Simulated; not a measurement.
# Angle-resolved view of monolayer Zn2In2S5, part 4 of 4

How far below the vacuum do the levels of monolayer Zn2In2S5 lie, and where along the normal do they sit?

DFT, r2SCAN, plane-wave PAW, default files, scalar-relativistic (the session's first sound run).

So far, work function, upper face (eV): step 3 (relaxation) 3.39.

**4. Bands by layer (continued)**

Regions along c: top from 17.8 to 23.9 Å, middle from 12.7 to 14.8 Å, bottom from 3.5 to 9.6 Å.

States with weight above 0.08 nearest the zero at K of the zone, within the window kept, -8.0 to 4.2 eV (levels that the program groups as degenerate share a row):

| E (eV) | weight, total | weight, top | weight, middle | weight, bottom |
| --- | --- | --- | --- | --- |
| -3.43 | 1.00 | 0.01 | 0.44 | 0.40 |
| -3.41 | 1.00 | 0.01 | 0.51 | 0.02 |
| -2.84 | 1.00 | 0.01 | 0.12 | 0.65 |
| -2.21 | 1.00 | 0.01 | 0.16 | 0.35 |
| -1.57 | 1.00 | 0.01 | 0.25 | 0.22 |
| -0.09 | 1.00 | 0.00 | 0.01 | 0.96 |
| 0.96 | 1.00 | 0.73 | 0.02 | 0.00 |
| 1.17 | 1.00 | 0.74 | 0.03 | 0.00 |
| 2.75 | 1.00 | 0.10 | 0.31 | 0.03 |
| 2.77 | 1.00 | 0.45 | 0.08 | 0.00 |

States with weight above 0.08 nearest the zero at Γ of the zone, within the window kept, -8.0 to 4.2 eV (levels that the program groups as degenerate share a row):

| E (eV) | weight, total | weight, top | weight, middle | weight, bottom |
| --- | --- | --- | --- | --- |
| -3.26 | 2.00 | 0.17 | 0.04 | 0.00 |
| -2.86 | 1.00 | 0.11 | 0.20 | 0.27 |
| -1.59 | 2.00 | 0.00 | 1.27 | 0.01 |
| -1.27 | 2.00 | 0.00 | 0.49 | 0.04 |
| -0.91 | 1.00 | 0.44 | 0.03 | 0.34 |
| -0.48 | 1.00 | 0.38 | 0.06 | 0.35 |
| 0.31 | 2.00 | 0.00 | 0.00 | 1.98 |
| 0.94 | 1.00 | 0.20 | 0.04 | 0.03 |
| 2.36 | 1.00 | 0.02 | 0.24 | 0.11 |
| 3.06 | 1.00 | 0.60 | 0.03 | 0.00 |

States with weight above 0.08 nearest the zero at M of the zone, within the window kept, -8.0 to 4.2 eV (levels that the program groups as degenerate share a row):

| E (eV) | weight, total | weight, top | weight, middle | weight, bottom |
| --- | --- | --- | --- | --- |
| -2.99 | 1.00 | 0.00 | 0.36 | 0.01 |
| -1.97 | 1.00 | 0.01 | 0.15 | 0.27 |
| -1.41 | 1.00 | 0.00 | 0.38 | 0.30 |
| -0.99 | 1.00 | 0.00 | 0.12 | 0.70 |
| -0.15 | 1.00 | 0.01 | 0.01 | 0.90 |
| 0.13 | 1.00 | 0.79 | 0.02 | 0.01 |
| 0.61 | 1.00 | 0.68 | 0.04 | 0.01 |
| 1.77 | 1.00 | 0.11 | 0.24 | 0.03 |
| 2.28 | 1.00 | 0.13 | 0.11 | 0.01 |
| 3.12 | 1.00 | 0.40 | 0.11 | 0.02 |

The largest force component on a free atom is 0.074 eV/Å. The relaxation held a dispersion term that this run leaves out, so the two needn't agree; the term doesn't enter the levels. The work function differs by 0.08 eV from that of the relaxation's coarser mesh, a measure of the mesh error. At the Fermi level the DOS is 3.82 states/eV a cell, and on the broadened curves S 3p holds 82 % of the total there.

**5. With spin–orbit coupling**

This step: DFT, r2SCAN, plane-wave PAW, default files, with spin-orbit coupling.

Spin–orbit coupling splits and shifts levels of heavy atoms, so the bands are solved again with spinors.

Contents of input.yaml:

```yaml
crystal:
  lattice:
    - [3.8500000002, 0.0, 0.0]
    - [-1.9250000001, 3.3341978048, 0.0]
    - [0.0, 0.0, 27.4312066666]
  atoms:
    - { symbol: S, position: [0.0, 0.0, 0.7385726715] }
    - { symbol: In, position: [0.3333333333, 0.6666666667, 0.6973243116] }
    - { symbol: S, position: [0.3333333333, 0.6666666667, 0.6081096742] }
    - { symbol: Zn, position: [0.0, 0.0, 0.5743150377] }
    - { symbol: S, position: [0.0, 0.0, 0.4945837192] }
    - { symbol: In, position: [0.6666666667, 0.3333333333, 0.438029567] }
    - { symbol: S, position: [0.3333333333, 0.6666666667, 0.3923994284] }
    - { symbol: Zn, position: [0.3333333333, 0.6666666667, 0.2964751017] }
    - { symbol: S, position: [0.6666666667, 0.3333333333, 0.2793071587] }
kpoints:
  mp_grid: { grid: [12, 12, 1] }
  band_path:
    path:
      - [0.3333333333333, 0.3333333333333, 0.0]
      - [0.0, 0.0, 0.0]
      - [0.5, 0.0, 0.0]
      - [0.3333333333333, 0.3333333333333, 0.0]
    npoints: 20
scf:
  occupations: { method: fermi_dirac, width: 0.02 }
  n_extra_bands: 18
hamiltonian:
  xc: r2scan
  pseudopotentials: { kind: paw_fr }
output:
  forces: true
  write_potential: true
  volumetric_format: []
  fatbands: true
efield:
  axis: 3
  dipole_correction: true
magnetization:
  noncollinear: true
  spin_orbit: true
```

Command:

```bash
$ dft run input.yaml --threads 4 --pin off --max-ram 8192MiB --backend cpu --events-out ev --progress --plain --runs-dir out
```

Numbers of over 12 decimals in the logs are rounded to 6 here.

What it wrote:

```text
[...]
non-collinear run that drives no moment, with spin-orbit: no starting moment large enough to seed its density (crystal.atoms[].spin), no starting occupations that ask for one, no magnetisation constraint and no magnetic field, so the semilocal B_xc is pinned to zero
Crystal: 9 atoms, lattice volume = 352.125 Å³
Basis set: ecut = 500 eV, 8807 PW (Γ), exchange–correlation on 120×120×864 points (64 copies of the dense FFT grid, shifted against one another)
Bands: 98, of which v1, the nominal top of the filled ones, is band 80 counted from 1 (79 counted from 0)
Symmetry: 6 space group operations + 6 with time reversal
[...]
k-points: 19 of 144 (time reversal used)
Projection manifold: j_resolved (fully-relativistic pseudo-atomic orbitals)
[...]
SCF iter   1: F=—  HF=-22387.385747 eV  |F-HF|=—  |Δ(HF+E_count)|=         —  Δρ=3.30e-2  dr2=1.01e1  dr2_τ=3.94e-2  dr2_m=0.00e0 (ungated)  ethr=3.10e-3  |M|=0.00e0 ∫|m|=0.00e0 μB  |m|>n=0.0e0 m-floor=0.0e0 τ_xc=0.0e0  β_m=0.30  p=-0.000 e·Å  D=-1.62e-7 V/Å  ΔV_dip=0.00 eV  dr2_dipole=2.82e0  V_vac-E_F(+/−)=6.07/6.07 eV  ⟨swp⟩=8.4  Hψ=10062  notcnv=0  defer=56
[...]
spin=Noncollinear: Resta preconditioning applied to the charge; magnetization (m_x, m_y, m_z) channels mix plain (no charge-response kernel on spin).
SCF iter   2: F=—  HF=-22386.225569 eV  |F-HF|=—  |Δ(HF+E_count)|=    1.16e0  Δρ=2.82e-2  dr2=5.71e1  dr2_τ=3.42e-2  dr2_m=0.00e0 (ungated)  ethr=3.10e-3  |M|=0.00e0 ∫|m|=0.00e0 μB  |m|>n=0.0e0 m-floor=0.0e0 τ_xc=0.0e0  β_m=0.30  p=0.341 e·Å  D=1.75e-1 V/Å  ΔV_dip=-4.81 eV  dr2_dipole=4.86e1  V_vac-E_F(+/−)=3.05/7.86 eV  ⟨swp⟩=3.1  Hψ=3113  notcnv=0  defer=262  κ⁻¹=1.0e0(r=1)
[...]
SCF iter  19: F=-22385.434174 eV  HF=-22385.434175 eV  |F-HF|=1.75e-7  |Δ(HF+E_count)|=   1.16e-9  Δρ=1.03e-6  dr2=9.50e-8  dr2_τ=5.20e-11  dr2_m=0.00e0 (ungated)  ethr=1.25e-10  |M|=0.00e0 ∫|m|=0.00e0 μB  |m|>n=0.0e0 m-floor=0.0e0 τ_xc=0.0e0  p=0.267 e·Å  D=1.37e-1 V/Å  ΔV_dip=-3.77 eV  dr2_dipole=8.13e-8  V_vac-E_F(+/−)=3.47/7.24 eV  ⟨swp⟩=8.6  Hψ=12447  notcnv=0
SCF 1 converged in 19 iterations: F = -22385.434174 eV  dr2 = 9.50e-8
[...]
SCF converged after 19 iterations
Stability not checked: this state was not tested for a lower state beside it, because the mixer in use, unlike msr1, does not test its closes by its own steps (another_mixer; see scf.mixing.algorithm and scf.lower_state_search)
Magnetization: |M| = 0.0000 μB,  M = (+0.0000, +0.0000, +0.0000) μB
Absolute magnetization: 0.0000 μB (∫|m|)
  site 0: m = (+0.0000, +0.0000, +0.0000) μB, |m| = 0.0000 μB  (R = 1.03 Å)
  site 1: m = (+0.0000, +0.0000, +0.0000) μB, |m| = 0.0000 μB  (R = 1.01 Å)
  site 2: m = (+0.0000, +0.0000, +0.0000) μB, |m| = 0.0000 μB  (R = 0.99 Å)
  site 3: m = (+0.0000, +0.0000, +0.0000) μB, |m| = 0.0000 μB  (R = 0.90 Å)
  site 4: m = (+0.0000, +0.0000, +0.0000) μB, |m| = 0.0000 μB  (R = 0.90 Å)
  site 5: m = (+0.0000, +0.0000, +0.0000) μB, |m| = 0.0000 μB  (R = 1.05 Å)
  site 6: m = (+0.0000, +0.0000, +0.0000) μB, |m| = 0.0000 μB  (R = 1.05 Å)
  site 7: m = (+0.0000, +0.0000, +0.0000) μB, |m| = 0.0000 μB  (R = 0.94 Å)
  site 8: m = (+0.0000, +0.0000, +0.0000) μB, |m| = 0.0000 μB  (R = 0.94 Å)
Free energy (F): -22385.434174 eV
[...]
Internal energy: -22385.431613 eV  (E = F + TS)
E sigma→0 (E₀):  -22385.432894 eV
Entropy (-TS):   -0.002561 eV (-0.285 meV/atom)
Fermi energy:    1.681500 eV
Dipole field:    D = 0.137707 V/Å  (p = 0.267972 e·Å, saw-weighted, corrected)
Work function:   Φ+ = 3.4622 eV   Φ− = 7.2396 eV
[...]
--- Forces (eV/Å), atoms counted from 1 ---
  atom   1  S      0.00000000    -0.00000000     0.00239130
  atom   2  In     0.00000000     0.00000000     0.07331557
  atom   3  S      0.00000000     0.00000000    -0.00862710
  atom   4  Zn     0.00000000    -0.00000000     0.03515817
  atom   5  S      0.00000000     0.00000000    -0.02942417
  atom   6  In     0.00000000     0.00000000     0.00519610
  atom   7  S      0.00000000    -0.00000000    -0.01085490
  atom   8  Zn     0.00000000    -0.00000000    -0.01477147
  atom   9  S      0.00000000     0.00000000    -0.05237317
  max |Σ_I F_I| component: 1.03e-5 eV/Å
--- Band table (eV; the first three rows and the last of 19) ---
  k-point 0: bands = [... 76 lower, 1.2028, 1.2028, 1.9806, 1.9806, 2.0054, 2.0054, 2.6157, 2.6157, ... 14 higher]
  k-point 1: bands = [... 76 lower, 1.3612, 1.3687, 1.5780, 1.5848, 1.8812, 1.8846, 2.9399, 2.9538, ... 14 higher]
  k-point 2: bands = [... 76 lower, 1.2788, 1.2912, 1.5982, 1.6040, 1.7659, 1.7772, 3.4575, 3.4605, ... 14 higher]
  k-point 18: bands = [... 76 lower, 0.1029, 0.1095, 1.5913, 1.5978, 2.6275, 2.6477, 2.8177, 2.8872, ... 14 higher]
```

Wall time 10 min (4 threads of Arm Neoverse V2, shared host); peak memory 4.6 GiB; 40 min of CPU time.

This step gave:

| Property | Result |
| --- | --- |
| free energy | -22385.4342 eV |
| energy at zero smearing | -22385.4329 eV |
| smearing term TS | 0.002561 eV |
| Fermi energy | 1.681 eV |
| work function, upper face | 3.466 eV |
| work function, lower face | 7.236 eV |

The electronic bands at the labelled points (eV, zero at the Fermi level; # counts the bands kept):

| point | #17 | #18 | #19 | #20 | #21 | #22 | #23 | #24 |
| --- | --- | --- | --- | --- | --- | --- | --- | --- |
| K | -1.58 | -1.57 | -0.09 | -0.08 | 0.95 | 0.97 | 1.14 | 1.21 |
| Γ | -0.48 | -0.48 | 0.30 | 0.30 | 0.32 | 0.32 | 0.93 | 0.93 |
| M | -0.99 | -0.99 | -0.15 | -0.15 | 0.13 | 0.13 | 0.61 | 0.61 |
| K | -1.58 | -1.57 | -0.09 | -0.08 | 0.95 | 0.97 | 1.14 | 1.21 |

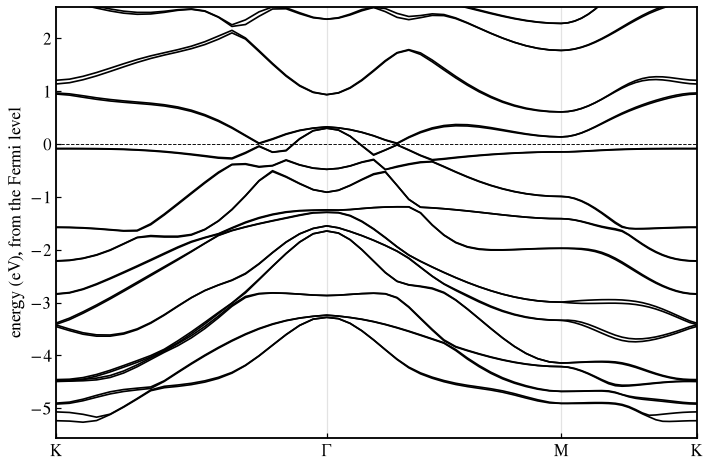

Electronic bands along the path.

Side by side:

| quantity | this run | base run | difference |
| --- | --- | --- | --- |
| work function, upper face (eV) | 3.466 | 3.4683 | -0.00230 |
| work function, lower face (eV) | 7.2355 | 7.2368 | -0.00130 |

Of the bands kept, 2 cross the Fermi level on this path (spinor bands, one electron each).

**6. What came out**

- work function: 3.47 eV (other face 7.24 eV)

**Reading.** The Fermi level of monolayer Zn2In2S5 lies 3.47 eV (other face 7.24 eV) below the vacuum. At 21.2 eV the valence spectrum has its highest listed peaks within 10.8 eV at 1.6 eV (S 3p), 2.9 eV (S 3p), 4.5 eV (S 3p), 5.7 eV (S 3p) and 8.4 eV (Zn 3d). At 1486.7 eV the valence spectrum has its highest listed peaks within 13 eV at 5.7 eV (Zn 3d) and 8.3 eV (Zn 3d), and the deeper In 4d line at 17.4 eV is higher still (without the spin–orbit splitting that a measurement shows). The shell named is the one with most of the intensity, cross sections included, not always the one with most states there. In the main run, from 1486.7 eV towards hard X-rays the S 3s share grows by 14 points, as its cross section falls more slowly with photon energy than those of the shells it gains on. With spin-orbit coupling on, the work function stays within 0.02 eV. The in-plane lattice is the parent's, not this functional's own. Semilocal functionals put filled localised shells such as In 4d too near the top of the filled states. Small or evenly spaced maxima in the DOS and spectra can be ripples of the k-mesh.

[Logs are printed without paths, hosts, clocks, repeated set-up lines and the standing remarks that a program may print on its own settings, such as how far it seeks lower states.]

[Hosts, paths, dates, database ids (printed as entryN), source tags and the programs' standing remarks are cut or masked in the printed files.]

[Maps of the electrostatic potential energy from the program leave out the sawtooth potential of an applied field or a dipole correction, so their vacuum need not be flat; work functions include it.]
